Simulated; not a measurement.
## Run report: W$_{18}$SiSe$_{36}$, geometry relaxation (part 1 of 5)

The run: geometry relaxation of W$_{18}$SiSe$_{36}$ (defect cell, 55 atoms in the cell). Method and program: DFT PBE, scalar-relativistic, plane waves, PAW, spin-polarised.

The structure derives from an entry of the Crystallography Open Database.

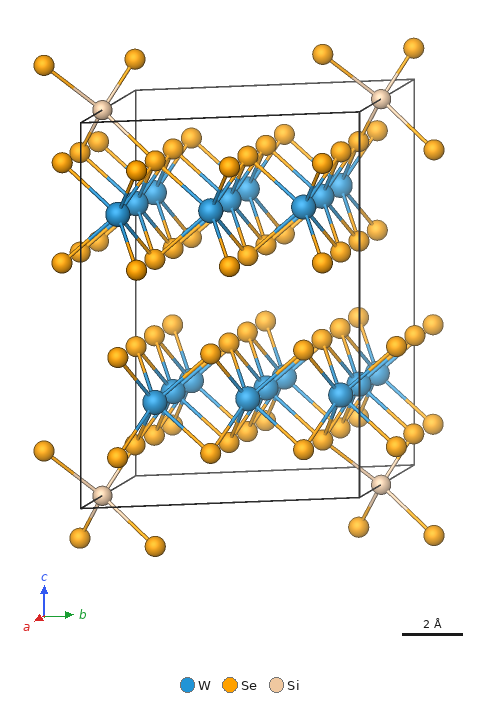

**Figure 1.** The structure as given in the input (ball-and-stick view of the cell of the calculation, seen slightly off an axis; bonded neighbours outside the cell are drawn too). Near neighbours in the crystal (not all of them lie inside the picture): W has 6 Se at 2.47 to 2.58 Å; Se has 3 W at 2.50 to 2.58 Å; Se has 1 Si at 1.97 to 2.62 Å and 3 W at 2.47 to 2.58 Å; Si has 4 Se at 1.97 to 2.62 Å.

### The input
```yaml
crystal:
  lattice:
    - [9.87, 0.0, 0.0]
    - [-4.935, 8.547671, 0.0]
    - [0.0, 0.0, 12.97]
  atoms:
    - { symbol: W, position: [0.111111, 0.222222, 0.25] }
    - { symbol: W, position: [0.111111, 0.555556, 0.25] }
    - { symbol: W, position: [0.111111, 0.888889, 0.25] }
    - { symbol: W, position: [0.444444, 0.222222, 0.25] }
    - { symbol: W, position: [0.444444, 0.555556, 0.25] }
    - { symbol: W, position: [0.444444, 0.888889, 0.25] }
    - { symbol: W, position: [0.777778, 0.222222, 0.25] }
    - { symbol: W, position: [0.777778, 0.555556, 0.25] }
    - { symbol: W, position: [0.777778, 0.888889, 0.25] }
    - { symbol: W, position: [0.222222, 0.111111, 0.75] }
    - { symbol: W, position: [0.222222, 0.444444, 0.75] }
    - { symbol: W, position: [0.222222, 0.777778, 0.75] }
    - { symbol: W, position: [0.555556, 0.111111, 0.75] }
    - { symbol: W, position: [0.555556, 0.444444, 0.75] }
    - { symbol: W, position: [0.555556, 0.777778, 0.75] }
    - { symbol: W, position: [0.888889, 0.111111, 0.75] }
    - { symbol: W, position: [0.888889, 0.444444, 0.75] }
    - { symbol: W, position: [0.888889, 0.777778, 0.75] }
    - { symbol: Se, position: [0.111111, 0.222222, 0.621] }
    - { symbol: Se, position: [0.111111, 0.555556, 0.621] }
    - { symbol: Se, position: [0.111111, 0.888889, 0.621] }
    - { symbol: Se, position: [0.444444, 0.222222, 0.621] }
    - { symbol: Se, position: [0.444444, 0.555556, 0.621] }
    - { symbol: Se, position: [0.444444, 0.888889, 0.621] }
    - { symbol: Se, position: [0.777778, 0.222222, 0.621] }
    - { symbol: Se, position: [0.777778, 0.555556, 0.621] }
    - { symbol: Se, position: [0.777778, 0.888889, 0.621] }
    - { symbol: Se, position: [0.222222, 0.111111, 0.121] }
    - { symbol: Se, position: [0.222222, 0.444444, 0.121] }
    - { symbol: Se, position: [0.222222, 0.777778, 0.121] }
    - { symbol: Se, position: [0.5548347602, 0.1070592191, 0.1243074579], spin: 0.5 }
    - { symbol: Se, position: [0.555556, 0.444444, 0.121] }
    - { symbol: Se, position: [0.5564223268, 0.780926244, 0.1177933764], spin: 0.5 }
    - { symbol: Se, position: [0.8948394591, 0.111664394, 0.1197051034] }
    - { symbol: Se, position: [0.888889, 0.444444, 0.121] }
    - { symbol: Se, position: [0.888889, 0.777778, 0.121] }
    - { symbol: Se, position: [0.111111, 0.222222, 0.879] }
    - { symbol: Se, position: [0.111111, 0.555556, 0.879] }
    - { symbol: Se, position: [0.111111, 0.888889, 0.879] }
    - { symbol: Se, position: [0.444444, 0.222222, 0.879] }
    - { symbol: Se, position: [0.444444, 0.555556, 0.879] }
    - { symbol: Se, position: [0.4443088132, 0.8879353669, 0.8791767933], spin: 0.5 }
    - { symbol: Se, position: [0.7723730561, 0.2225191158, 0.87599082], spin: 0.5 }
    - { symbol: Se, position: [0.777778, 0.555556, 0.879] }
    - { symbol: Se, position: [0.7808114086, 0.8905167474, 0.8811630787] }
    - { symbol: Se, position: [0.222222, 0.111111, 0.379] }
    - { symbol: Se, position: [0.222222, 0.444444, 0.379] }
    - { symbol: Se, position: [0.222222, 0.777778, 0.379] }
    - { symbol: Se, position: [0.555556, 0.111111, 0.379] }
    - { symbol: Se, position: [0.555556, 0.444444, 0.379] }
    - { symbol: Se, position: [0.555556, 0.777778, 0.379] }
    - { symbol: Se, position: [0.888889, 0.111111, 0.379] }
    - { symbol: Se, position: [0.888889, 0.444444, 0.379] }
    - { symbol: Se, position: [0.888889, 0.777778, 0.379] }
    - { symbol: Si, position: [0.5817965311, -0.0046169957, -0.0022583005], spin: 0.5 }
magnetization:
  spin_polarized: true
basis:
  ecutwfc: 420
  fft_grid_basis: typed
kpoints:
  mp_grid: { grid: [3, 3, 1] }
hamiltonian:
  xc: pbe
  pseudopotentials: { kind: paw }
scf:
  occupations: { method: gaussian, width: 0.05 }
output:
  forces: true
  stress: false
  eigenvalues: false
  bader: false
  write_density: false
  volumetric_format: npy
  populations: true
relax:
  adjacent_minimum: "off"
  max_steps: 30
  f_tol: 0.05
```

Command:
```bash
dft run input.yaml --threads 8 --pin off --max-ram 16384MiB --backend cpu --events-out ev --progress --plain --runs-dir out
```

### Log
```
settings of this run that can trade accuracy for cost: output.eigenvalues: false. Do not mix this run's numbers with those of runs without the same settings; the input reference describes each key
Engine: dft, aarch64-unknown-linux-gnu
Pseudopotentials: kind: paw
Pseudopotential: W, paw, valence charge 14, recommended cutoff 420 eV (normal), W.paw
Pseudopotential: Se, paw, valence charge 16, recommended cutoff 420 eV (normal), Se.paw
Pseudopotential: Si, paw, valence charge 4, recommended cutoff 420 eV (normal), Si.paw
Functional definition: PBE
  parameter kappa = 0.804
  parameter beta = 0.06672455060314922
  exchange = pbe_x(kappa = kappa, mu = beta*pi^2/3)
  correlation = pbe_c(beta = beta)
Crystal: 55 atoms, lattice volume = 1094.221 Å³
Basis set: ecut = 420 eV, 21415 PW (Γ), exchange–correlation on 144×144×180 points (8 copies of the dense FFT grid, shifted against one another)
Bands: 501, of which v1, the nominal top of the filled ones, is band 416 counted from 1 (415 counted from 0)
Symmetry: 1 space group operations
Space group: P1 (ITA 1), of the structure as read, at distance tolerance 1.0e-4 Å
Magnetic group: BNS 1.1 (UNI 1), of the structure as read, at distance tolerance 1.0e-4 Å
k-points: 5 of 9 (time reversal used)
Non-local potential: W, projectors of the file, l = 0: 3, l = 1: 2, l = 2: 2, l = 3: 1
Non-local potential: Se, projectors of the file, l = 0: 2, l = 1: 2, l = 2: 3, l = 3: 1
Non-local potential: Si, projectors of the file, l = 0: 2, l = 1: 2, l = 2: 2
PAW form: soft (Blöchl's): semilocal exchange-correlation on the pseudo side does not see the compensation charge
PAW one-centre angular grid: W, 590 points (default); XC on 64 Gauss nodes
PAW one-centre angular grid: Se, 590 points (default); XC on 64 Gauss nodes
PAW one-centre angular grid: Si, 110 points (default); XC on 64 Gauss nodes
Initial density: superposition of atomic densities (chi_scale 0.1, normalization cell, long waves kept (reshape's long-wave potential 0.16 eV rms))
Starting moments: Σ|m| = 2.5 μB on 5 of 55 sites
Initial wavefunctions: pseudopotential atomic-orbital guess
Functional: x = pbe(κ = 0.804, μ = 0.2195149727645171), c = pbe(β = 0.06672455060314922)
iter 1 solved again at ethr=2.09e-3 eV; its pass at ethr=3.10e-3 eV (dr2=1.74e1 eV) is discarded
SCF iter   1: F=—  HF=-384470.398173 eV  |F-HF|=—  |Δ(HF+E_count)|=         —  Δρ=1.69e-2 (↑1.68e-2 ↓1.69e-2)  dr2=1.75e1  dr2_m=1.01e-1  M=1.015 μB ∫|m|=1.141 μB  β_m=0.30  ethr=2.09e-3  ⟨swp⟩=1.7  Hψ=23075  notcnv=0
Mixer restart at iter 1: flushing history
preconditioner: auto → Kerker (q_TF=auto, 2.607 Å⁻¹)  [metal: Δε(μ)=0.017 eV  Ē_g=8.928 eV  σ=0.050 eV  W_gap=0.19  n_scr=316 (ndim 8)  ℏωp=20.3 eV  f_vac=0.020  D(μ)=15.73/eV (n_scr^D=84)]
spin=Collinear: Kerker preconditioning applied to the charge; magnetization (m = ρ↑ − ρ↓) channel mixes plain (no charge-response kernel on spin).
SCF iter   2: F=—  HF=-384471.084000 eV  |F-HF|=—  |Δ(HF+E_count)|=   6.86e-1  Δρ=1.31e-2 (↑1.29e-2 ↓1.31e-2)  dr2=1.26e1  dr2_m=5.81e-2  M=1.048 μB ∫|m|=1.134 μB  β_m=0.65  ethr=2.09e-3  ⟨swp⟩=2.0  Hψ=5753  notcnv=0
SCF iter   3: F=—  HF=-384471.928307 eV  |F-HF|=—  |Δ(HF+E_count)|=   8.44e-1  Δρ=3.37e-3 (↑3.28e-3 ↓3.37e-3)  dr2=2.79e0  dr2_m=1.43e-3  M=1.147 μB ∫|m|=1.188 μB  β_m=0.72  ethr=1.52e-3  ⟨swp⟩=3.0  Hψ=7152  notcnv=0
SCF iter   4: F=—  HF=-384471.521653 eV  |F-HF|=—  |Δ(HF+E_count)|=   4.07e-1  Δρ=1.85e-3 (↑1.85e-3 ↓1.76e-3)  dr2=9.14e-1  dr2_m=4.18e-4  M=1.222 μB ∫|m|=1.289 μB  β_m=0.83  ethr=3.36e-4  ⟨swp⟩=2.8  Hψ=6390  notcnv=0  defer=380
SCF iter   5: F=—  HF=-384471.480662 eV  |F-HF|=—  |Δ(HF+E_count)|=   4.10e-2  Δρ=9.34e-4 (↑9.34e-4 ↓9.27e-4)  dr2=1.36e-1  dr2_m=3.76e-4  M=1.164 μB ∫|m|=1.248 μB  β_m=0.80  ethr=1.10e-4  ⟨swp⟩=2.5  Hψ=7943  notcnv=0  defer=763
SCF iter   6: F=—  HF=-384471.491714 eV  |F-HF|=—  |Δ(HF+E_count)|=         —  Δρ=6.26e-4 (↑6.26e-4 ↓5.53e-4)  dr2=3.72e-2  dr2_m=6.48e-4  M=1.043 μB ∫|m|=1.131 μB  β_m=0.80  ethr=1.63e-5  ⟨swp⟩=2.5  Hψ=8869  notcnv=0  defer=767
SCF iter   7: F=—  HF=-384471.495221 eV  |F-HF|=—  |Δ(HF+E_count)|=   3.51e-3  Δρ=3.65e-4 (↑3.65e-4 ↓3.16e-4)  dr2=1.35e-2  dr2_m=2.83e-4  M=0.970 μB ∫|m|=1.048 μB  β_m=0.90  ethr=4.47e-6  ⟨swp⟩=2.0  Hψ=6473  notcnv=0  defer=767
SCF iter   8: F=—  HF=-384471.497612 eV  |F-HF|=—  |Δ(HF+E_count)|=   2.39e-3  Δρ=2.46e-4 (↑2.39e-4 ↓2.46e-4)  dr2=7.45e-3  dr2_m=7.89e-5  M=0.871 μB ∫|m|=0.936 μB  β_m=0.79  ethr=1.62e-6  ⟨swp⟩=2.0  Hψ=7916  notcnv=0  defer=767
SCF iter   9: F=—  HF=-384471.497548 eV  |F-HF|=—  |Δ(HF+E_count)|=   6.36e-5  Δρ=9.78e-5 (↑9.42e-5 ↓9.78e-5)  dr2=8.62e-4  dr2_m=3.46e-5  M=0.814 μB ∫|m|=0.871 μB  β_m=0.89  ethr=8.96e-7  ⟨swp⟩=2.0  Hψ=6474  notcnv=0  defer=767
SCF iter  10: F=—  HF=-384471.497892 eV  |F-HF|=—  |Δ(HF+E_count)|=   3.44e-4  Δρ=6.01e-5 (↑6.01e-5 ↓5.31e-5)  dr2=3.45e-4  dr2_m=2.06e-5  M=0.774 μB ∫|m|=0.826 μB  β_m=0.95  ethr=1.04e-7  ⟨swp⟩=2.0  Hψ=6656  notcnv=0  defer=767
SCF iter  11: F=—  HF=-384471.497966 eV  |F-HF|=—  |Δ(HF+E_count)|=   7.34e-5  Δρ=4.68e-5 (↑4.68e-5 ↓4.09e-5)  dr2=1.27e-4  dr2_m=1.26e-5  M=0.733 μB ∫|m|=0.781 μB  β_m=0.96  ethr=4.15e-8  ⟨swp⟩=2.0  Hψ=8497  notcnv=0  defer=767
SCF iter  12: F=—  HF=-384471.498019 eV  |F-HF|=—  |Δ(HF+E_count)|=   5.35e-5  Δρ=3.30e-5 (↑3.30e-5 ↓2.86e-5)  dr2=3.23e-5  dr2_m=7.27e-6  M=0.691 μB ∫|m|=0.735 μB  β_m=0.98  ethr=1.52e-8  ⟨swp⟩=2.3  Hψ=8397  notcnv=0  defer=767
SCF iter  13: F=—  HF=-384471.498060 eV  |F-HF|=—  |Δ(HF+E_count)|=   4.07e-5  Δρ=2.51e-5 (↑2.51e-5 ↓2.05e-5)  dr2=1.70e-5  dr2_m=3.72e-6  M=0.654 μB ∫|m|=0.694 μB  β_m=0.99  ethr=3.88e-9  ⟨swp⟩=3.0  Hψ=10143  notcnv=0  defer=767
SCF iter  14: F=—  HF=-384471.498083 eV  |F-HF|=—  |Δ(HF+E_count)|=   2.33e-5  Δρ=1.49e-5 (↑1.25e-5 ↓1.49e-5)  dr2=8.45e-6  dr2_m=1.39e-6  M=0.624 μB ∫|m|=0.662 μB  β_m=1.00  ethr=2.04e-9  ⟨swp⟩=1.0  Hψ=15383  notcnv=0
SCF iter  15: F=—  HF=-384471.498093 eV  |F-HF|=—  |Δ(HF+E_count)|=   1.00e-5  Δρ=1.13e-5 (↑1.01e-5 ↓1.13e-5)  dr2=6.42e-6  dr2_m=9.12e-7  M=0.605 μB ∫|m|=0.642 μB  β_m=1.00  ethr=1.02e-9  ⟨swp⟩=3.0  Hψ=12994  notcnv=0
SCF iter  16: F=-384471.498097 eV  HF=-384471.498102 eV  |F-HF|=4.97e-6  |Δ(HF+E_count)|=   8.46e-6  Δρ=9.93e-6 (↑9.93e-6 ↓7.26e-6)  dr2=6.12e-6  dr2_m=5.00e-7  M=0.584 μB ∫|m|=0.619 μB  ethr=7.71e-10  ⟨swp⟩=3.1  Hψ=12997  notcnv=0
SCF 1 converged in 16 iterations: F = -384471.498097 eV  dr2 = 6.12e-6
  greatest PAW one-centre occupation: 1.000 electrons in one spin orbital (limit 2), on the Se atom at site 41 (counted from 0), in its partial waves of l = 2
relax step   1: F+E_penalty+E_count = -384471.49809673 eV  Δ(F+E_penalty+E_count) = +0.000e0 eV  max|allowed force component| = 5.044e0 eV/Å  Δτ_max = 0.0000 Å  (16 SCF iters, dr2 threshold 6.25e-5 eV, accepted)
Initial density: handed on by an earlier stage of this run
Starting moments: Σ|m| = 2.5 μB on 5 of 55 sites; this step starts from the density that it was given
Initial wavefunctions: those handed on with the density
iter 1 solved again at ethr=6.47e-5 eV; its pass at ethr=3.10e-3 eV (dr2=5.38e-1 eV) is discarded
SCF iter   1: F=—  HF=-384472.664215 eV  |F-HF|=—  |Δ(HF+E_count)|=         —  Δρ=5.21e-3 (↑5.21e-3 ↓5.14e-3)  dr2=5.38e-1  dr2_m=1.66e-1  M=0.355 μB ∫|m|=0.450 μB  β_m=0.30  ethr=6.47e-5  ⟨swp⟩=1.0  Hψ=16674  notcnv=0  defer=623
preconditioner: auto → Kerker (q_TF=auto, 2.607 Å⁻¹)  [metal: Δε(μ)=0.009 eV  Ē_g=8.717 eV  σ=0.050 eV  W_gap=0.10  n_scr=316 (ndim 8)  ℏωp=20.3 eV  f_vac=0.032  D(μ)=22.33/eV (n_scr^D=108)]
spin=Collinear: Kerker preconditioning applied to the charge; magnetization (m = ρ↑ − ρ↓) channel mixes plain (no charge-response kernel on spin).
SCF iter   2: F=—  HF=-384472.917390 eV  |F-HF|=—  |Δ(HF+E_count)|=   2.53e-1  Δρ=3.75e-3 (↑3.75e-3 ↓3.72e-3)  dr2=3.08e-1  dr2_m=8.43e-2  M=0.294 μB ∫|m|=0.376 μB  β_m=0.65  ethr=6.46e-5  ⟨swp⟩=1.0  Hψ=5010  notcnv=0  defer=678
SCF iter   3: F=—  HF=-384473.257731 eV  |F-HF|=—  |Δ(HF+E_count)|=   3.40e-1  Δρ=9.14e-4 (↑9.14e-4 ↓8.12e-4)  dr2=1.54e-1  dr2_m=1.17e-3  M=0.141 μB ∫|m|=0.181 μB  β_m=0.81  ethr=3.70e-5  ⟨swp⟩=2.0  Hψ=6723  notcnv=0  defer=774
SCF iter   4: F=—  HF=-384473.246654 eV  |F-HF|=—  |Δ(HF+E_count)|=   1.11e-2  Δρ=3.82e-4 (↑3.82e-4 ↓3.73e-4)  dr2=4.82e-2  dr2_m=8.35e-5  M=0.080 μB ∫|m|=0.103 μB  β_m=0.91  ethr=1.85e-5  ⟨swp⟩=2.0  Hψ=6310  notcnv=0  defer=774
SCF iter   5: F=—  HF=-384473.243146 eV  |F-HF|=—  |Δ(HF+E_count)|=   3.51e-3  Δρ=2.26e-4 (↑2.22e-4 ↓2.26e-4)  dr2=6.77e-3  dr2_m=1.06e-5  M=0.038 μB ∫|m|=0.047 μB  β_m=0.81  ethr=5.79e-6  ⟨swp⟩=2.0  Hψ=6295  notcnv=0  defer=774
SCF iter   6: F=—  HF=-384473.243257 eV  |F-HF|=—  |Δ(HF+E_count)|=   1.11e-4  Δρ=9.89e-5 (↑9.41e-5 ↓9.89e-5)  dr2=1.70e-3  dr2_m=6.28e-6  M=0.028 μB ∫|m|=0.034 μB  β_m=0.89  ethr=8.13e-7  ⟨swp⟩=2.0  Hψ=7476  notcnv=0  defer=770
SCF iter   7: F=—  HF=-384473.243251 eV  |F-HF|=—  |Δ(HF+E_count)|=   5.95e-6  Δρ=5.48e-5 (↑5.46e-5 ↓5.48e-5)  dr2=6.81e-4  dr2_m=2.02e-6  M=0.018 μB ∫|m|=0.022 μB  β_m=0.82  ethr=2.04e-7  ⟨swp⟩=2.0  Hψ=6295  notcnv=0  defer=770
SCF iter   8: F=—  HF=-384473.243229 eV  |F-HF|=—  |Δ(HF+E_count)|=   2.28e-5  Δρ=3.04e-5 (↑3.04e-5 ↓2.60e-5)  dr2=2.75e-4  dr2_m=5.82e-7  M=0.010 μB ∫|m|=0.012 μB  β_m=0.91  ethr=8.18e-8  ⟨swp⟩=2.0  Hψ=6291  notcnv=0  defer=770
SCF iter   9: F=-384473.243175 eV  HF=-384473.243209 eV  |F-HF|=3.45e-5  |Δ(HF+E_count)|=   1.95e-5  Δρ=1.23e-5 (↑1.23e-5 ↓1.16e-5)  dr2=4.11e-5  dr2_m=3.08e-8  M=0.002 μB ∫|m|=0.003 μB  ethr=1.20e-8  ⟨swp⟩=3.0  Hψ=13608  notcnv=0
WARN: the starting moments were not kept: the SCF closed with an absolute magnetisation of 2.8e-3 μB, where they sum to 2.5 μB in size (5 sites). That is at most 0.1 of that sum. Measured as dr2_m measures the in/out step, that magnetisation stands 1.4e-7 eV from none, at or under the dr2_threshold of 1.0e-4 eV: it is no larger than a step whose dr2_m would equal this threshold. The system may hold no moment; this SCF shows only that its start led to no more than that. This SCF took its magnetisation from the state that an earlier stage of the run handed on, and the starting moments (crystal.atoms[].spin, magnetization.per_species, magnetization.initial_magnetization, or on a non-collinear deck that types none of these the spinor_matrix: blocks that start its atoms; where the total moment is fixed, keep their sum and leave initial_magnetization as it is) reach it only through that state. Under a hybrid functional, moments that its semilocal warm-up loses can be held through it (magnetization.spin_locking: {lock_spins: true, release_at_the_exchange_loop: true}, refused in a deck that types no crystal.atoms[].spin or magnetization.per_species, and beside md: or magnetic_configurations:, beside output.atomic_orbital_hamiltonian at one k-point under exchange of full range, and beside output.current_voltage). To try another start, change the starting moments or, where the run itself opened from a saved state (the deck's checkpoint.read, a session's seed or a resume), run it without that state.
SCF 2 converged in 9 iterations: F = -384473.243175 eV  dr2 = 4.11e-5
  greatest PAW one-centre occupation: 1.000 electrons in one spin orbital (limit 2), on the Se atom at site 30 (counted from 0), in its partial waves of l = 2
relax step   2: F+E_penalty+E_count = -384473.24317450 eV  Δ(F+E_penalty+E_count) = -1.745e0 eV  max|allowed force component| = 1.547e0 eV/Å  Δτ_max = 0.1955 Å  (9 SCF iters, dr2 threshold 1.00e-4 eV, accepted)
[... from here on the SCF iterations and repeated set-up lines of each step are left out, up to the last step ...]
SCF 3 converged in 8 iterations: F = -384473.417582 eV  dr2 = 2.35e-5
relax step   3: F+E_penalty+E_count = -384473.41758158 eV  Δ(F+E_penalty+E_count) = -1.744e-1 eV  max|allowed force component| = 9.767e-1 eV/Å  Δτ_max = 0.1903 Å  (8 SCF iters, dr2 threshold 1.00e-4 eV, accepted)
SCF 4 converged in 7 iterations: F = -384473.713622 eV  dr2 = 8.37e-5
relax step   4: F+E_penalty+E_count = -384473.71362205 eV  Δ(F+E_penalty+E_count) = -2.960e-1 eV  max|allowed force component| = 4.514e-1 eV/Å  Δτ_max = 0.1947 Å  (7 SCF iters, dr2 threshold 8.97e-5 eV, accepted)
SCF 5 converged in 7 iterations: F = -384473.819239 eV  dr2 = 1.49e-5
relax step   5: F+E_penalty+E_count = -384473.81923929 eV  Δ(F+E_penalty+E_count) = -1.056e-1 eV  max|allowed force component| = 7.513e-2 eV/Å  Δτ_max = 0.2000 Å  (7 SCF iters, dr2 threshold 4.35e-5 eV, accepted)
SCF 6 converged in 25 iterations: F = -384473.822596 eV  dr2 = 8.42e-9
relax step   6: F+E_penalty+E_count = -384473.82259561 eV  Δ(F+E_penalty+E_count) = -3.356e-3 eV  max|allowed force component| = 1.506e-1 eV/Å  Δτ_max = 0.0236 Å  (25 SCF iters, accepted)
SCF 7 converged in 10 iterations: F = -384473.824576 eV  dr2 = 7.98e-8
relax step   7: F+E_penalty+E_count = -384473.82457620 eV  Δ(F+E_penalty+E_count) = -1.981e-3 eV  max|allowed force component| = 3.520e-2 eV/Å  Δτ_max = 0.0186 Å  (10 SCF iters, accepted)
SCF 8 converged in 8 iterations: F = -384473.825027 eV  dr2 = 4.53e-8
relax step   8: F+E_penalty+E_count = -384473.82502658 eV  Δ(F+E_penalty+E_count) = -4.504e-4 eV  max|allowed force component| = 2.356e-2 eV/Å  Δτ_max = 0.0057 Å  (8 SCF iters, accepted)
```

The run behind this (55 atoms in its input) took 63 min (wall time) on 8 threads of Arm Neoverse N1, with a peak memory of 10 GiB. The host was shared with other jobs. The program was a development build.
